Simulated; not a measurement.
# Charge state 0 of V_B-H3 in BP (F-43m)

Aim: the structure, spin and electronic states of V_B-H3 in BP (F-43m) with charge 0. The model is a cell of 64 host atoms with 1 B taken out and 3 H put in.

Method: plane-wave PAW DFT, r2SCAN; relaxation and single points of a defect supercell.

### Step 1. The starting structure

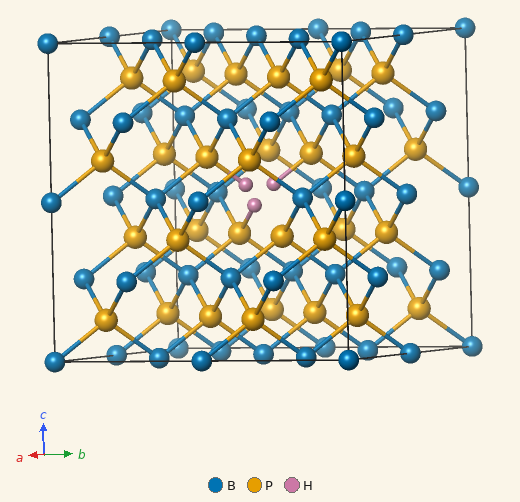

The starting structure, seen slightly off an axis (boron blue, phosphorus orange, hydrogen pink). Bonds to atoms that aren't drawn are left out. Some periodic images of atoms are drawn too.

The cell holds 66 atoms: 31 B, 32 P and 3 H. Its edges and angles: a = 9.073 Å, b = 9.073 Å, c = 9.073 Å, α = 90.0°, β = 90.0°, γ = 90.0°. It derives from BP (space group F-43m). Nearest the centre at fractional (0.500, 0.500, 0.500): H64 at 0.53 Å, H65 at 0.53 Å, H66 at 0.53 Å, P8 at 1.96 Å, P53 at 1.96 Å, P31 at 1.96 Å, P46 at 1.96 Å, B27 at 3.21 Å.

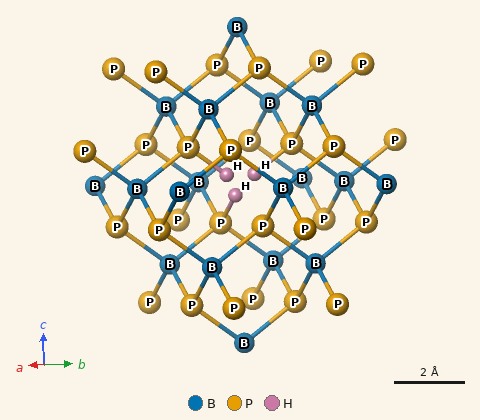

The atoms within 5 Å of the centre.

Known beforehand: the electronic dielectric constant, 9.31, and the static one, 9.42, computed on the host (DFPT, PBEsol, on the r2SCAN cell), and a cell off the functional's own equilibrium shifts the ionic part.

The cell's shortest repeat is 9.1 Å.

### Step 2. Relaxation, r2SCAN

Random displacements of about 0.05 Å break the site symmetry at the start, so that the relaxation can reach a distorted minimum if there is one. Forces are taken at the zone centre alone.

q0.relax_smeared/input.yaml reads:

```yaml
crystal:
  lattice:
    - [9.07308355, 0.0, 0.0]
    - [0.0, 0.0, -9.07308355]
    - [0.0, 9.07308355, 0.0]
  atoms:
    - { symbol: B, position: [0.0, 0.0, 0.0] }
    - { symbol: B, position: [0.0, 0.25, 0.25] }
    - { symbol: B, position: [0.25, 0.0, 0.25] }
    - { symbol: B, position: [0.25, 0.25, 0.0] }
    - { symbol: P, position: [0.125, 0.125, 0.375] }
    - { symbol: P, position: [0.125, 0.375, 0.125] }
    - { symbol: P, position: [0.375, 0.125, 0.125] }
    - { symbol: P, position: [0.375, 0.375, 0.375] }
    - { symbol: B, position: [0.0, 0.0, 0.5] }
    - { symbol: B, position: [0.0, 0.25, 0.75] }
    - { symbol: B, position: [0.25, 0.0, 0.75] }
    - { symbol: B, position: [0.25, 0.25, 0.5] }
    - { symbol: P, position: [0.125, 0.125, 0.875] }
    - { symbol: P, position: [0.125, 0.375, 0.625] }
    - { symbol: P, position: [0.375, 0.125, 0.625] }
    - { symbol: P, position: [0.375, 0.375, 0.875] }
    - { symbol: B, position: [0.0, 0.5, 0.0] }
    - { symbol: B, position: [0.0, 0.75, 0.25] }
    - { symbol: B, position: [0.25, 0.5, 0.25] }
    - { symbol: B, position: [0.25, 0.75, 0.0] }
    - { symbol: P, position: [0.125, 0.625, 0.375] }
    - { symbol: P, position: [0.125, 0.875, 0.125] }
    - { symbol: P, position: [0.375, 0.625, 0.125] }
    - { symbol: P, position: [0.375, 0.875, 0.375] }
    - { symbol: B, position: [0.0, 0.5, 0.5] }
    - { symbol: B, position: [0.0, 0.75, 0.75] }
    - { symbol: B, position: [0.25, 0.5, 0.75] }
    - { symbol: B, position: [0.25, 0.75, 0.5] }
    - { symbol: P, position: [0.125, 0.625, 0.875] }
    - { symbol: P, position: [0.125, 0.875, 0.625] }
    - { symbol: P, position: [0.375, 0.625, 0.625] }
    - { symbol: P, position: [0.375, 0.875, 0.875] }
    - { symbol: B, position: [0.5, 0.0, 0.0] }
    - { symbol: B, position: [0.5, 0.25, 0.25] }
    - { symbol: B, position: [0.75, 0.0, 0.25] }
    - { symbol: B, position: [0.75, 0.25, 0.0] }
    - { symbol: P, position: [0.625, 0.125, 0.375] }
    - { symbol: P, position: [0.625, 0.375, 0.125] }
    - { symbol: P, position: [0.875, 0.125, 0.125] }
    - { symbol: P, position: [0.875, 0.375, 0.375] }
    - { symbol: B, position: [0.5, 0.0, 0.5] }
    - { symbol: B, position: [0.5, 0.25, 0.75] }
    - { symbol: B, position: [0.75, 0.0, 0.75] }
    - { symbol: B, position: [0.75, 0.25, 0.5] }
    - { symbol: P, position: [0.625, 0.125, 0.875] }
    - { symbol: P, position: [0.625, 0.375, 0.625] }
    - { symbol: P, position: [0.875, 0.125, 0.625] }
    - { symbol: P, position: [0.875, 0.375, 0.875] }
    - { symbol: B, position: [0.5, 0.5, 0.0] }
    - { symbol: B, position: [0.5, 0.75, 0.25] }
    - { symbol: B, position: [0.75, 0.5, 0.25] }
    - { symbol: B, position: [0.75, 0.75, 0.0] }
    - { symbol: P, position: [0.625, 0.625, 0.375] }
    - { symbol: P, position: [0.625, 0.875, 0.125] }
    - { symbol: P, position: [0.875, 0.625, 0.125] }
    - { symbol: P, position: [0.875, 0.875, 0.375] }
    - { symbol: B, position: [0.5, 0.75, 0.75] }
    - { symbol: B, position: [0.75, 0.5, 0.75] }
    - { symbol: B, position: [0.75, 0.75, 0.5] }
    - { symbol: P, position: [0.625, 0.625, 0.875] }
    - { symbol: P, position: [0.625, 0.875, 0.625] }
    - { symbol: P, position: [0.875, 0.625, 0.625] }
    - { symbol: P, position: [0.875, 0.875, 0.875] }
    - { symbol: H, position: [0.466325, 0.466325, 0.466325] }
    - { symbol: H, position: [0.466325, 0.533675, 0.533675] }
    - { symbol: H, position: [0.533675, 0.466325, 0.533675] }
  host:
    repeats: [2, 2, 2]
    atoms:
      - { symbol: B, position: [0.0, 0.0, 0.0] }
      - { symbol: B, position: [0.0, 0.5, 0.5] }
      # ... 6 more atoms of the perfect host
basis:
  ecutwfc: 500
  xc_grid: 2
hamiltonian:
  xc: r2scan
kpoints:
  mp_grid: { grid: [1, 1, 1] }
scf:
  occupations: { method: fermi_dirac, width: 0.01 }
  max_iter: 100
output:
  forces: true
  charged_corrections:
    epsilon: 9.31
    static_epsilon: 9.42
    defect_position: [0.5, 0.5, 0.5]
relax:
  f_tol: 0.01
  max_steps: 80
  random_displacement: { amplitude: 0.05, seed: 7358 }
checkpoint:
  write: "../q0.relax_smeared.run"
  compress: false
  write_wavefunctions: true
  write_every: 100000
```

Started as:

```
dft run input.yaml --threads 4 --pin off --max-ram 9420MiB --backend cpu --events-out ev --progress --plain --runs-dir out
```

Numbers of over 12 decimals in the logs are rounded to 6 here.

Output:

```text
[... repeated set-up lines and file paths are left out, and long positions are rounded to six places ...]
Engine: dft, aarch64-unknown-linux-gnu
Pseudopotentials: kind: paw
Pseudopotential: B, paw, valence charge 3, recommended cutoff 500 eV (meta_gga), B.paw
Pseudopotential: P, paw, valence charge 5, recommended cutoff 500 eV (meta_gga), P.paw
Pseudopotential: H, paw, valence charge 1, recommended cutoff 500 eV (meta_gga), H.paw
Functional definition: r2SCAN
  parameter k0 = 0.174
  parameter k1 = 0.065
  parameter a1 = 4.9479
  exchange = r2scan_x(k0 = k0, k1 = k1, a1 = a1)
  correlation = r2scan_c
Crystal: 66 atoms, lattice volume = 746.904 Å³
Basis set: ecut = 500 eV, 18949 PW (Γ), exchange–correlation on 144×144×144 points (8 copies of the dense FFT grid, shifted against one another)
Bands: 194, of which v1, the nominal top of the filled ones, is band 128 counted from 1 (127 counted from 0)
Symmetry: 1 space group operations
k-points: 1
Non-local potential: B, projectors of the file, l = 0: 2, l = 1: 2, l = 2: 1
Non-local potential: P, projectors of the file, l = 0: 2, l = 1: 2, l = 2: 2
Non-local potential: H, projectors of the file, l = 0: 2, l = 1: 1
PAW form: soft (Blöchl's): semilocal exchange-correlation on the pseudo side does not see the compensation charge
PAW frozen core: B, regenerated for the run's functional (the file was generated under x = pbe(κ = 0.804, μ = 0.219515), c = pbe(β = 0.066725))
PAW frozen core: P, regenerated for the run's functional (the file was generated under x = pbe(κ = 0.804, μ = 0.219515), c = pbe(β = 0.066725))
PAW one-centre angular grid: B, 302 points (default); XC on 160 Gauss nodes
PAW one-centre angular grid: P, 302 points (default); XC on 160 Gauss nodes
PAW one-centre angular grid: H, 302 points (default); XC on 160 Gauss nodes
Initial density: superposition of atomic densities (neutral atoms: chi_scale 0, normalization atom), corrected by the library's trained network
Initial wavefunctions: pseudopotential atomic-orbital guess
Functional: x = r2scan, c = r2scan; τ floored in thin density (d = 2e-4 eV/Å³)
SCF iter   1: F=—  HF=-29209.135037 eV  |F-HF|=—  |Δ(HF+E_count)|=         —  Δρ=8.21e-3  dr2=9.97e-1  dr2_τ=4.52e0  ethr=1.77e-3  ⟨swp⟩=7.0  Hψ=978  notcnv=0  defer=25
preconditioner: auto → Resta (q_TF=auto, 2.282 Å⁻¹)  ε∞=4.6  [insulator: Δε(μ)=0.687 eV  Ē_g=11.506 eV  σ=0.010 eV  W_gap=1.00  n_scr=146 (ndim 8)  ℏωp=21.7 eV  f_vac=0.000  D(μ)=0.00/eV (n_scr^D=0)  ε∞_Penn≈4.6]
SCF iter   2: F=—  HF=-29210.144773 eV  |F-HF|=—  |Δ(HF+E_count)|=    1.01e0  Δρ=5.10e-3  dr2=1.99e-1  dr2_τ=3.28e-3  ethr=3.89e-4  ⟨swp⟩=3.0  Hψ=360  notcnv=0  defer=62
SCF iter   3: F=—  HF=-29210.130708 eV  |F-HF|=—  |Δ(HF+E_count)|=   1.41e-2  Δρ=1.08e-3  dr2=7.26e-3  dr2_τ=5.98e-4  ethr=7.78e-5  ⟨swp⟩=3.0  Hψ=265  notcnv=0  defer=62
SCF iter   4: F=—  HF=-29210.131251 eV  |F-HF|=—  |Δ(HF+E_count)|=   5.43e-4  Δρ=2.14e-4  dr2=3.66e-4  dr2_τ=3.31e-5  ethr=2.83e-6  ⟨swp⟩=3.0  Hψ=313  notcnv=0  defer=62
SCF iter   5: F=—  HF=-29210.131885 eV  |F-HF|=—  |Δ(HF+E_count)|=   6.34e-4  Δρ=5.81e-5  dr2=2.53e-5  dr2_τ=1.65e-6  ethr=1.43e-7  ⟨swp⟩=2.0  Hψ=322  notcnv=0  defer=62
SCF iter   6: F=-29210.131896 eV  HF=-29210.131896 eV  |F-HF|=7.60e-8  |Δ(HF+E_count)|=   1.05e-5  Δρ=1.18e-5  dr2=1.16e-6  dr2_τ=6.59e-8  ethr=9.77e-10  ⟨swp⟩=6.0  Hψ=666  notcnv=0
SCF 1 converged in 6 iterations: F = -29210.131896 eV  dr2 = 1.16e-6
  greatest PAW one-centre occupation: 0.780 electrons in one spin orbital (limit 2), on the P atom at site 45 (counted from 0), in its partial waves of l = 0
relax step   1: F+E_penalty+E_count = -29210.13189551 eV  Δ(F+E_penalty+E_count) = +0.000e0 eV  max|allowed force component| = 5.519e0 eV/Å  Δτ_max = 0.0000 Å  (6 SCF iters, dr2 threshold 2.50e-6 eV, accepted)
[... the SCF cycles and remarks between the steps are left out from here to the last step ...]
relax step   2: F+E_penalty+E_count = -29214.03084416 eV  Δ(F+E_penalty+E_count) = -3.899e0 eV  max|allowed force component| = 2.233e0 eV/Å  Δτ_max = 0.1993 Å  (6 SCF iters, dr2 threshold 1.00e-4 eV, accepted)
relax step   3: F+E_penalty+E_count = -29215.07784821 eV  Δ(F+E_penalty+E_count) = -1.047e0 eV  max|allowed force component| = 4.863e-1 eV/Å  Δτ_max = 0.2000 Å  (6 SCF iters, dr2 threshold 1.00e-4 eV, accepted)
relax step   4: F+E_penalty+E_count = -29215.20277046 eV  Δ(F+E_penalty+E_count) = -1.249e-1 eV  max|allowed force component| = 3.326e-1 eV/Å  Δτ_max = 0.2000 Å  (5 SCF iters, dr2 threshold 1.48e-5 eV, accepted)
relax step   5: F+E_penalty+E_count = -29215.25072738 eV  Δ(F+E_penalty+E_count) = -4.796e-2 eV  max|allowed force component| = 1.624e-1 eV/Å  Δτ_max = 0.1111 Å  (5 SCF iters, dr2 threshold 6.91e-6 eV, accepted)
relax step   6: F+E_penalty+E_count = -29215.25891828 eV  Δ(F+E_penalty+E_count) = -8.191e-3 eV  max|allowed force component| = 7.105e-2 eV/Å  Δτ_max = 0.0446 Å  (4 SCF iters, dr2 threshold 6.28e-6 eV, accepted)
relax step   7: F+E_penalty+E_count = -29215.26081924 eV  Δ(F+E_penalty+E_count) = -1.901e-3 eV  max|allowed force component| = 1.340e-2 eV/Å  Δτ_max = 0.0178 Å  (4 SCF iters, dr2 threshold 9.67e-7 eV, accepted)
SCF iter   1: F=—  HF=-29215.260408 eV  |F-HF|=—  |Δ(HF+E_count)|=         —  Δρ=2.08e-4  dr2=1.98e-4  dr2_τ=4.13e-5  ethr=9.38e-7  ⟨swp⟩=5.0  Hψ=459  notcnv=0  defer=57
SCF iter   2: F=—  HF=-29215.260412 eV  |F-HF|=—  |Δ(HF+E_count)|=   4.81e-6  Δρ=1.15e-4  dr2=5.31e-5  dr2_τ=1.05e-6  ethr=7.74e-8  ⟨swp⟩=2.0  Hψ=228  notcnv=0  defer=57
SCF iter   3: F=—  HF=-29215.260944 eV  |F-HF|=—  |Δ(HF+E_count)|=   5.31e-4  Δρ=1.25e-5  dr2=8.98e-7  dr2_τ=6.38e-8  ethr=2.07e-8  ⟨swp⟩=2.0  Hψ=223  notcnv=0  defer=57
SCF iter   4: F=-29215.260944 eV  HF=-29215.260944 eV  |F-HF|=3.61e-8  |Δ(HF+E_count)|=   2.06e-7  Δρ=2.86e-6  dr2=3.85e-8  dr2_τ=1.75e-9  ethr=3.91e-11  ⟨swp⟩=6.0  Hψ=631  notcnv=0
SCF 8 converged in 4 iterations: F = -29215.260944 eV  dr2 = 3.85e-8
relax step   8: F+E_penalty+E_count = -29215.26094396 eV  Δ(F+E_penalty+E_count) = -1.247e-4 eV  max|allowed force component| = 1.715e-3 eV/Å  Δτ_max = 0.0051 Å  (4 SCF iters, accepted)
NSCF: frozen V_eff on 1 k-points
the band table was solved once a step of the walk had ended and its energy, with any forces and stress, was formed, with the checks that follow a solve (1075 applications of the Hamiltonian). They found nothing against the state; [...]
iter 1 solved again at ethr=1.51e-11 eV; its pass at ethr=3.10e-3 eV (dr2=3.85e-8 eV) is discarded
SCF iter   1: F=—  HF=-29215.260944 eV  |F-HF|=—  |Δ(HF+E_count)|=         —  Δρ=2.86e-6  dr2=3.85e-8  dr2_τ=1.75e-9  ethr=1.51e-11  ⟨swp⟩=1.0  Hψ=542  notcnv=0
SCF iter   2: F=-29215.260944 eV  HF=-29215.260944 eV  |F-HF|=1.44e-8  |Δ(HF+E_count)|=   2.67e-8  Δρ=1.77e-6  dr2=1.50e-8  dr2_τ=5.24e-10  ethr=1.51e-11  ⟨swp⟩=3.0  Hψ=431  notcnv=0
SCF 9 converged in 2 iterations: F = -29215.260944 eV  dr2 = 1.50e-8
NSCF: frozen V_eff on 1 k-points
the band table was solved once a step of the walk had ended and its energy, with any forces and stress, was formed, with the checks that follow a solve (739 applications of the Hamiltonian). They found nothing against the state; [...]
SCF converged after 2 iterations
Free energy (F): -29215.260944 eV
Harris-Foulkes:  -29215.260944 eV  (|F-HF|=1.44e-8)
Internal energy: -29215.260944 eV  (E = F + TS)
E sigma→0 (E₀):  -29215.260944 eV
Fermi energy:    10.059130 eV
--- Per-component energies (eV) ---
  E_band       = 606.926886
  E_kinetic    = 3924.699268
  E_local      = -2221.276674  (includes V_loc(G=0)·N_el)
  E_nonlocal   = 1406.318980
  E_hartree    = 574.641096
  E_xc         = -2920.350905
  E_vxc        = -3470.105083  (∫ρ·V_xc dr)
  E_paw        = -20909.813101  (= ΣΔE_a)
  E_vpaw       = -340.369670  (= ΣTr[D̂ρ^β])
  E_aug_tail   = -0.001372  (compensation charges beyond the density's cutoff)
  E_vtau       = 158.379366  (kinetic-family band-sum trace: ∫τ·v_τ [+ j·A + Jᵃ·Aᵃ] dr)
  E_ewald      = -9065.999583
  E_core_change = -3.478653  (= ΣΔE_core)
  E_smearing   = -0.000000  (= −TS)
  E_closure    = 0.000000  (closes the sum)
  Σ components = -29215.260944   (vs F -29215.260944, Δ=0.00e0)
--- Forces (eV/Å), atoms counted from 1 ---
  atom   1  B      0.00020136    -0.00004365    -0.00012246
  atom   2  B      0.00016571    -0.00008473    -0.00013613
  [... 5 atoms left out ...]
  atom   8  P     -0.00021940    -0.00091287     0.00034222
  [... 18 atoms left out ...]
  atom  27  B     -0.00048501    -0.00009516    -0.00107060
  [... 3 atoms left out ...]
  atom  31  P     -0.00091813     0.00081857    -0.00113704
  [... 10 atoms left out ...]
  atom  42  B      0.00106930    -0.00041507     0.00036118
  [... 1 atom left out ...]
  atom  44  B     -0.00046154     0.00071792    -0.00018596
  [... 1 atom left out ...]
  atom  46  P      0.00117888     0.00091476     0.00085578
  [... 6 atoms left out ...]
  atom  53  P     -0.00175696     0.00171387     0.00172638
  [... 10 atoms left out ...]
  atom  64  H      0.00020993     0.00023884     0.00003046
  atom  65  H     -0.00025451    -0.00008613     0.00046842
  atom  66  H     -0.00070074     0.00029843     0.00035907
  max |Σ_I F_I| component: 2.78e-3 eV/Å
--- Band table (eV) ---
  k-point 0: bands = ["-7.1210", "-5.6461", "-5.6458", "-5.5726", [... 186 left out ...] "16.2606", "16.3310", "16.3394", "16.3394"]
--- Relaxed structure (8 steps of the walk, 8 accepted, 0 SCFs on fresh bases) ---
  F+E_penalty+E_count = -29215.26094396 eV   max|allowed force component| = 1.715e-3 eV/Å
  atoms:
    - { symbol: B, position: [-0.001102, -0.000933, 0.000801] }
    - { symbol: B, position: [-0.001307, 0.249342, 0.250256] }
    [... 5 atoms left out ...]
    - { symbol: P, position: [0.361683, 0.361859, 0.359139] }
    [... 18 atoms left out ...]
    - { symbol: B, position: [0.248025, 0.499293, 0.751680] }
    [... 3 atoms left out ...]
    - { symbol: P, position: [0.361733, 0.640741, 0.637990] }
    [... 10 atoms left out ...]
    - { symbol: B, position: [0.499122, 0.248199, 0.751665] }
    [... 1 atom left out ...]
    - { symbol: B, position: [0.754005, 0.244635, 0.501097] }
    [... 1 atom left out ...]
    - { symbol: P, position: [0.640578, 0.361906, 0.637969] }
    [... 6 atoms left out ...]
    - { symbol: P, position: [0.628802, 0.628974, 0.370870] }
    [... 10 atoms left out ...]
    - { symbol: H, position: [0.461560, 0.461748, 0.417914] }
    - { symbol: H, position: [0.461713, 0.582170, 0.538031] }
    - { symbol: H, position: [0.582094, 0.461911, 0.537957] }
```

Elapsed: 54 s, on 4 threads of Arm Neoverse V1, shared host; peak memory 1.1 GiB.

Relaxation path:

| step | energy less that of the first step (eV) | largest force component (eV/Å) |
| --- | --- | --- |
| 1 | 0.0000 | 5.5189 |
| 2 | -3.8989 | 2.2327 |
| 3 | -4.9460 | 0.4863 |
| 4 | -5.0709 | 0.3326 |
| 5 | -5.1188 | 0.1624 |
| 6 | -5.1270 | 0.0711 |
| 7 | -5.1289 | 0.0134 |
| 8 | -5.1290 | 0.0017 |

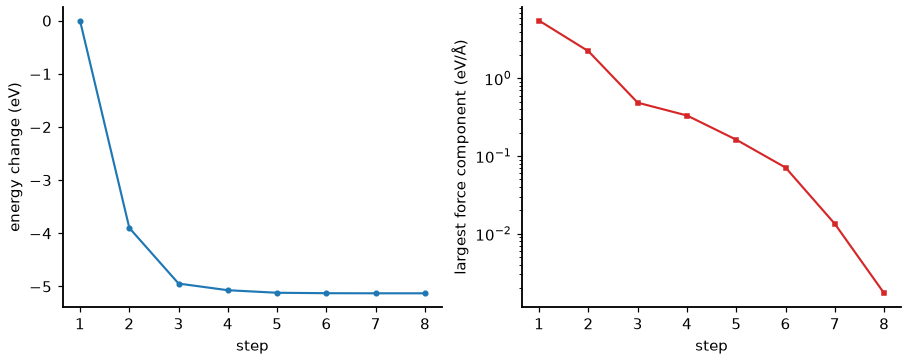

Energy and largest force along the relaxation.

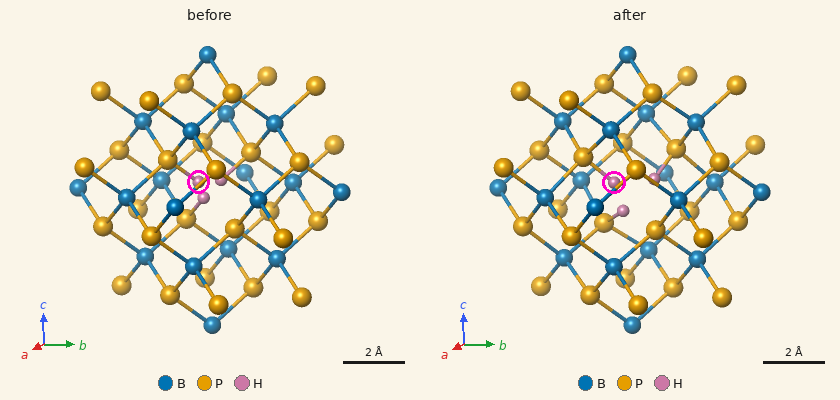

Before and after: the atoms that start within 5 Å of the centre. H66, which moves most, is ringed if it is among them.

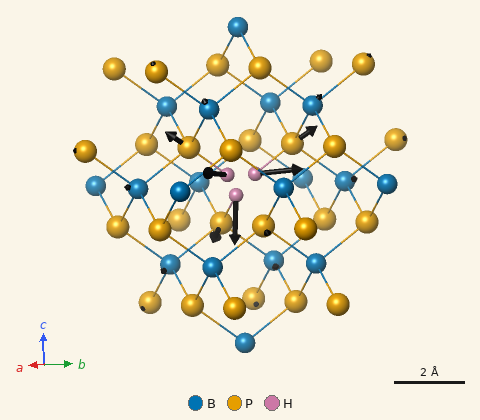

Displacements in the relaxation from the typed sites near the centre, exaggerated, the mean shift taken out; the longest in the cell stands for 0.45 Å.

The atoms that moved most (Å, from the sites as typed, ahead of the random displacement, the mean shift of all atoms taken out):

| atom | dx | dy | dz | length |
| --- | --- | --- | --- | --- |
| H66 | 0.442 | 0.039 | 0.039 | 0.445 |
| H65 | -0.039 | 0.040 | -0.441 | 0.445 |
| H64 | -0.041 | -0.439 | 0.041 | 0.443 |
| P8 | -0.118 | -0.144 | 0.118 | 0.221 |
| P31 | -0.118 | 0.118 | -0.144 | 0.220 |
| P46 | 0.144 | 0.118 | 0.118 | 0.220 |
| P53 | 0.037 | -0.037 | -0.037 | 0.064 |
| B57 | -0.010 | 0.048 | -0.039 | 0.062 |

The largest force component ends at 0.0017 eV/Å, within the tolerance of 0.01 eV/Å. The energy fell by 5.13 eV, counted from the randomly displaced start.

Neighbours of the ideal centre at the end:

| atom | distance (Å) |
| --- | --- |
| H66 | 0.890 |
| H65 | 0.892 |
| H64 | 0.893 |
| P53 | 2.027 |
| P46 | 2.183 |
| P31 | 2.184 |
| P8 | 2.186 |
| B59 | 3.214 |
| B51 | 3.215 |
| B50 | 3.216 |
| B42 | 3.230 |
| B27 | 3.231 |
| B12 | 3.233 |
| B58 | 3.267 |
| B44 | 3.268 |
| B57 | 3.268 |

Neighbours of the added atoms: H64: P8 1.39, H65 1.54, H66 1.54 Å; H65: P31 1.39, H64 1.54, H66 1.54 Å; H66: P46 1.39, H64 1.54, H65 1.54 Å.

[end of part 1 of 2]

[Logs are printed without paths, hosts, clocks, repeated set-up lines and the standing remarks that a program may print on its own settings, such as how far it seeks lower states.]

[Hosts, paths, dates, database ids (printed as entryN), source tags and the programs' standing remarks are cut or masked in the printed files.]

[A defect's name tells the site on which it was built; relaxed atoms can leave that site.]

[For some hosts the program warned that the k-mesh of the response run may be too coarse for force constants and the static dielectric constant; such warnings are not shown here.]
